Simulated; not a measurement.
# BaMn2P2: which magnetic order is lowest, part 2 of 2

A self-consistent run ends on one state, which hangs on the start. Several orders of BaMn2P2 are therefore started and their energies compared.

Plane-wave spin-polarised DFT; first run at PBEsol; each input names its own settings.

So far, largest site moment (μB): step 2 (order 1, typed as ferro ++) 2.28; step 3 (antiferromagnetic, start moments [0.0, 3.5, -3.5, 0.0, 0.0] μB …) 3.23.

In doubt: couplings from runs with rigid moments are approximate, which bears on exchange couplings and what follows from them.

## 4. Order 3, typed as antiferro q=(0,1/2,0) +−+−

Level of this step: PBEsol; plane-wave spin-polarised DFT, collinear, PAW, self-consistent single point; PAW set soft_1.

Wavevectors q are in fractions of the reciprocal vectors of the first cell as typed.

This order needs a doubled cell of 10 atoms.

input.yaml

```yaml
crystal:
  lattice:
    - [-2.0185, 2.0185, 6.5305]
    - [4.037, -4.037, 13.061]
    - [2.0185, 2.0185, -6.5305]
  atoms:
    - { symbol: Ba, position: [0.0, 0.0, 0.0] }
    - { symbol: Ba, position: [0.0, 0.5, 0.0] }
    - { symbol: Mn, position: [0.75, 0.125, 0.5], spin: 3.5 }
    - { symbol: Mn, position: [0.75, 0.625, 0.5], spin: -3.5 }
    - { symbol: Mn, position: [0.25, 0.375, 0.5], spin: 3.5 }
    - { symbol: Mn, position: [0.25, 0.875, 0.5], spin: -3.5 }
    - { symbol: P, position: [0.357, 0.1785, 0.0] }
    - { symbol: P, position: [0.357, 0.6785, 0.0] }
    - { symbol: P, position: [0.643, 0.3215, 0.0] }
    - { symbol: P, position: [0.643, 0.8215, 0.0] }
magnetization:
  spin_polarized: true
kpoints:
  mp_grid: { grid: [14, 7, 14] }
hamiltonian:
  xc: pbesol
  pseudopotentials: { kind: paw, paw: { folder: soft_1 }, xc_functional: pbe }
scf:
  occupations: { method: fermi_dirac, width: 0.1 }
  lower_state_search: "off"
checkpoint:
  write: ground.run
  compress: false
  write_wavefunctions: false
  write_every: 100000
```

Started as:

```sh
dft run input.yaml --threads 4 --pin off --max-ram 8192MiB --backend cpu --events-out ev --progress --plain --runs-dir out
```

Numbers of over 12 decimals in the logs are rounded to 6 here.

What it wrote:

```text
[...]
Crystal: 10 atoms, lattice volume = 212.860 Å³
Basis set: ecut = 420 eV, 4147 PW (Γ), FFT grids on a1+a3, a2+2a3, a3
Bands: 69, of which v1, the nominal top of the filled ones, is band 50 counted from 1 (49 counted from 0)
Symmetry: 4 space group operations
[...]
k-points: 372 of 1372
[...]
Starting moments: Σ|m| = 14 μB on 4 of 10 sites
[...]
Free energy (F): -30167.212370 eV
[...]
Internal energy: -30166.965652 eV  (E = F + TS)
E sigma→0 (E₀):  -30167.089011 eV
Entropy (-TS):   -0.246718 eV (-24.672 meV/atom)
Fermi energy:    10.099055 eV
[...]
[key lines of the parts left out:]
SCF converged after 12 iterations
Magnetization: 0.0000 μB (50.0000 up, 50.0000 down)
```

Wall time 62 s (4 threads of Intel Xeon Platinum 8488C (Sapphire Rapids), shared host); peak memory 5.1 GiB.

Site moment by atom:

| atom | site moment (μB) |
| --- | --- |
| Ba1 | 0.00 |
| Ba2 | 0.00 |
| Mn3 | 3.02 |
| Mn4 | -3.02 |
| Mn5 | 3.02 |
| Mn6 | -3.02 |
| P7 | -0.03 |
| P8 | 0.03 |
| P9 | -0.03 |
| P10 | 0.03 |

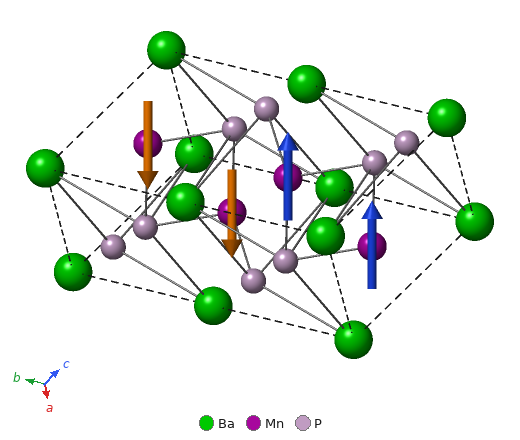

Site moment as arrows, the longest 3.02 μB. Up and down stand for the sign. Arrows give size and sign along the axis of quantisation, drawn up and down the page. The two directions have two colours. Bonds to atoms that aren't drawn are left out. Some periodic images of atoms are drawn too.

The run ends antiferromagnetic, with moments up to 3.02 μB, 58.8 meV an atom below the first run in free energy.

## 5. Run 4 (antiferro q=(0,0,1/2) +−+−)

A self-consistent run from these starting moments shows which magnetic state they lead to.

The cell is doubled to 10 atoms to hold this order.

This run holds the same structure in another cell (b 14.254 → 7.127 Å, c 7.127 → 14.254 Å).

input.yaml, the sections that differ from step 4:

```yaml
crystal:
  lattice:
    - [-2.0185, 2.0185, 6.5305]
    - [2.0185, -2.0185, 6.5305]
    - [4.037, 4.037, -13.061]
  atoms:
    - { symbol: Ba, position: [0.0, 0.0, 0.0] }
    - { symbol: Ba, position: [0.0, 0.0, 0.5] }
    - { symbol: Mn, position: [0.75, 0.25, 0.25], spin: 3.5 }
    - { symbol: Mn, position: [0.75, 0.25, 0.75], spin: -3.5 }
    - { symbol: Mn, position: [0.25, 0.75, 0.25], spin: 3.5 }
    - { symbol: Mn, position: [0.25, 0.75, 0.75], spin: -3.5 }
    - { symbol: P, position: [0.357, 0.357, 0.0] }
    - { symbol: P, position: [0.357, 0.357, 0.5] }
    - { symbol: P, position: [0.643, 0.643, 0.0] }
    - { symbol: P, position: [0.643, 0.643, 0.5] }
kpoints:
  mp_grid: { grid: [14, 14, 7] }
# magnetization, hamiltonian, scf, checkpoint: as in step 4
```

What it wrote:

```text
[...]
Crystal: 10 atoms, lattice volume = 212.860 Å³
Basis set: ecut = 420 eV, 4171 PW (Γ), FFT grids on a1+a2+a3, a2, −a1+a2
Bands: 69, of which v1, the nominal top of the filled ones, is band 50 counted from 1 (49 counted from 0)
Symmetry: 8 space group operations
[...]
k-points: 228 of 1372
[...]
Starting moments: Σ|m| = 14 μB on 4 of 10 sites
[...]
Free energy (F): -30167.259878 eV
[...]
Internal energy: -30167.121211 eV  (E = F + TS)
E sigma→0 (E₀):  -30167.190544 eV
Entropy (-TS):   -0.138667 eV (-13.867 meV/atom)
Fermi energy:    10.071178 eV
[...]
[key lines of the parts left out:]
SCF converged after 11 iterations
Magnetization: 0.0000 μB (50.0000 up, 50.0000 down)
```

Elapsed: 37 s, on 4 threads; peak memory 3.4 GiB; 2.4 min of CPU time.

The run ends antiferromagnetic, with moments up to 3.20 μB, 63.5 meV an atom below the first run in free energy.

## 6. Ranking

Lowest of the starts tried; no proof of the ground state. Ranking, by row:

| typed order | final state | order kept | energy over the lowest (meV an atom) | energy (meV a magnetic atom) | largest moment (μB) | net moment (μB a cell) | atoms |
| --- | --- | --- | --- | --- | --- | --- | --- |
| antiferro +- | antiferromagnetic | yes | 0 | 0 | 3.228 | 0 | 5 |
| antiferro q=(0,0,1/2) +-+- | antiferromagnetic | yes | 59.06 | 147.7 | 3.196 | 0 | 10 |
| antiferro q=(0,1/2,0) +-+- | antiferromagnetic | yes | 63.81 | 159.5 | 3.016 | 0 | 10 |
| ferro ++ | ferromagnetic | yes | 122.6 | 306.4 | 2.281 | 4.601 | 5 |

## 7. Against a Heisenberg model

Couplings from a run on the lowest state (rigid moments), the nearest shells, then any above a tenth of the largest J:

| pair | distance (Å) | mean J (meV) | range within the shell (meV) |
| --- | --- | --- | --- |
| Mn–Mn | 2.85 | -48.1 | 0 |
| Mn–Mn | 4.04 | -19.4 | 0 |
| Mn–Mn | 5.71 | 4.40 | 0 |
| Mn–Mn | 6.38 | 1.98 | 0 |
| Mn–Mn | 6.53 | -3.24 | 0 |
| Mn–Mn | 7.13 | 0.441 | 0 |
| Mn–Mn | 7.68 | -0.0754 | 1.3 |
| Mn–Mn | 8.07 | 1.64 | 0 |

With E = −Σ J e·e over ordered pairs, summed pair by pair out to 11.42 Å, the orders cost (meV a magnetic atom):

| typed order | self-consistent | from the couplings |
| --- | --- | --- |
| antiferro +- | 0.0 | 0.0 |
| antiferro q=(0,0,1/2) +-+- | 147.7 | 30.9 |
| antiferro q=(0,1/2,0) +-+- | 159.5 | 144.3 |
| ferro ++ | 306.4 | 347.2 |

## 8. Results

```
lowest state found                : antiferromagnetic (typed antiferro +−)
largest site moment in that state : 3.23 μB
net moment a cell in that state   : 0 μB
next state                        : antiferromagnetic, 148 meV a magnetic atom higher
```

In words: Of the runs that finished, the antiferromagnetic state from the start «antiferro +−» lies lowest, with moments up to 3.23 μB, 148 meV a magnetic atom below the next, another antiferromagnetic state. The couplings rank the orders as the self-consistent runs do; the largest miss is 117 meV, on an order at 148 meV.

To bear in mind: Only free energies at a smearing of 0.1 eV are compared; with states at the Fermi level the differences shift at zero width. Only 4 distinct collinear end states were compared; further patterns, canted and longer-period orders are not in the ranking. Computed site moments are spin alone, inside a sphere; measured ones hold the orbital part as well. The cell is a database entry; whether it is the phase that this substance takes at low temperature was not checked, so the results belong to this structure alone. The program's own search for lower states was off in the run that this rests on.

Calculation against experiment:

| quantity | measured | PBEsol |
| --- | --- | --- |
| moment (Mn) (μB) | 4.2 | 3.23 (-23.2 %) |

Measured values from arxiv:0907.4094 (2009).

How well it matches: The moment is off by -23.2 %. No cell relaxation is part of this session.

[Logs and program files are shortened in this print: banners, set-up blocks, solver, clock and traceback lines can be left out without a mark of their own.]

[Logs are printed without paths, hosts, clocks, repeated set-up lines and the standing remarks that a program may print on its own settings, such as how far it seeks lower states.]

[Hosts, paths, dates, database ids (printed as entryN), source tags and the programs' standing remarks are cut or masked in the printed files.]

[Where a cell is said to come from a database of computed structures, the database is the Materials Project.]
